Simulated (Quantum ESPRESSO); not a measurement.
# Atoms in Nb₂N

Nb₂N in the trigonal space group P3̄1m, a = 5.264 Å and c = 4.939 Å. Cell and atoms were relaxed with PBEsol in Quantum ESPRESSO.

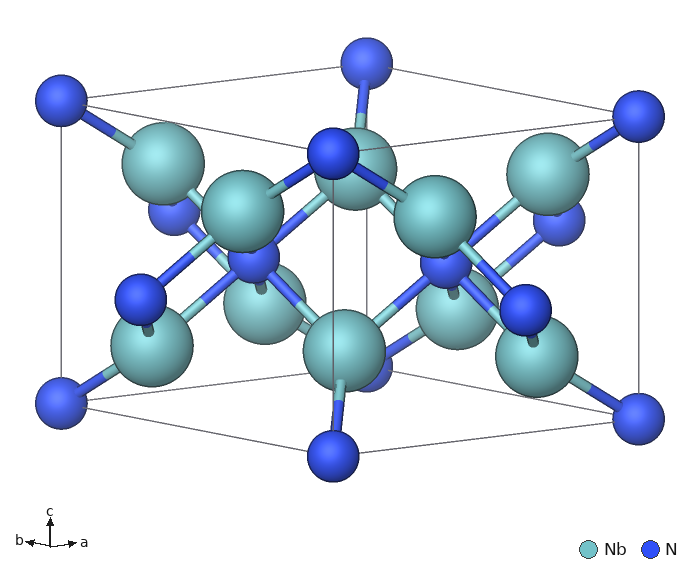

Thin lines mark the conventional cell. Atoms beyond the cell are drawn where they complete the neighbours of those inside.

Each Nb has three N neighbours, 2.14–2.15 Å away. Each N is bound to six Nb. Taken together, the bonds run through the whole crystal in three dimensions.

With 3 formula units in a cell of 118.5 Å³ the density is 8.40 g/cm³. Whether Nb₂N takes this structure at room conditions isn't tested here.

The run (Quantum ESPRESSO's pw.x, cell relaxation, PBEsol, Nb2N, 9 atoms, k-mesh 6×6×6, cutoff 612.3 eV) took 5.6 min on 4 MPI ranks of Arm Neoverse V2, shared host.

[This study's Quantum ESPRESSO runs used version 7.5.]
